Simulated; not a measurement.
Run report: SiHCl3, single-point calculation

System: SiHCl3.
Method: RKS r2SCAN0-D4/def2-TZVPP.

The geometry comes from this level: PBE0-D4/def2-TZVP.

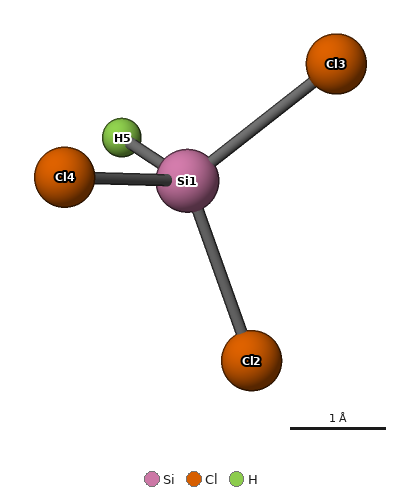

**Figure 1.** The structure (ball-and-stick view, seen at a tilt; atoms are numbered from 1 in the order of the input). Bond lengths as drawn: Cl–Si 2.03 Å and H–Si 1.47 Å.

Results in brief:

| quantity | value |
| --- | --- |
| outcome | converged |
| total energy | −45464.1914 eV |
| mean-field energy | −45464.1412 eV |
| dispersion energy | −0.0502 eV |
| SCF solution under orbital rotations | stable |
| hardware | 8 threads of Intel Xeon @ 2.60GHz, 23 GiB of memory available, shared host |
| wall time | 1.5 s (CPU time 8.6 s) |
| peak memory | 0.59 GiB |

The input:
```yaml
crystal:
  periodic: [false, false, false]
  atoms:
    - {symbol: Si, position_ang: [-0.402428, 0.527056, -1.290154]}
    - {symbol: Cl, position_ang: [0.639531, -1.208426, -1.141232]}
    - {symbol: Cl, position_ang: [-0.566079, 1.053359, -3.243583]}
    - {symbol: Cl, position_ang: [0.569670, 1.990208, -0.273406]}
    - {symbol: H, position_ang: [-1.743498, 0.342885, -0.719249]}
basis:
  gaussian: {orbitals: def2-TZVPP}
hamiltonian: {xc: {name: r2SCAN0}, dispersion: d4}
```

Launch command:
```bash
dft run in.yaml --threads 8 --pin off --events-out ev --progress --plain --max-ram 19148MiB
```

Log:
```
Functional definition: r2SCAN0
  name "r2SCAN0"
  cite "Bursch, Neugebauer, Ehlert & Grimme, J. Chem. Phys. 156, 134105 (2022) doi:10.1063/5.0086040"
  cite "Furness, Kaplan, Ning, Perdew & Sun, J. Phys. Chem. Lett. 11, 8208 (2020) doi:10.1021/acs.jpclett.0c02405"
  cite "Furness, Kaplan, Ning, Perdew & Sun, J. Phys. Chem. Lett. 11, 9248 (2020) doi:10.1021/acs.jpclett.0c03077"
  parent r2scan
  parameter a = 0.25
  parameter k0 = 0.174
  parameter k1 = 0.065
  parameter a1 = 4.9479
  exchange = (1 - a)*r2scan_x(k0 = k0, k1 = k1, a1 = a1) + a*exact_x
  correlation = r2scan_c
1325 factors; their error is unknown
mean field evaluation 1: about -45463.6374 eV, gradient 1.4e1 eV
mean field evaluation 2: about -45463.8827 eV, gradient 9.9e0 eV
mean field evaluation 4: about -45464.0329 eV, gradient 9.0e-1 eV
mean field evaluation 8: about -45464.1412 eV, gradient 1.2e-1 eV
mean field -45464.14121270 eV, -1670.7763728651 hartree, gradient 4.9e-5 eV, S^2 0.000000; 0 other end points of the search recorded, 0 dependent functions left out
reference -45464.14122005 eV, -1670.7763731351 hartree; 33, 33 occupied and 149, 149 virtual orbitals, 1325 factors
Total energy: -45464.19143920 eV, -1670.7782186550 hartree
```
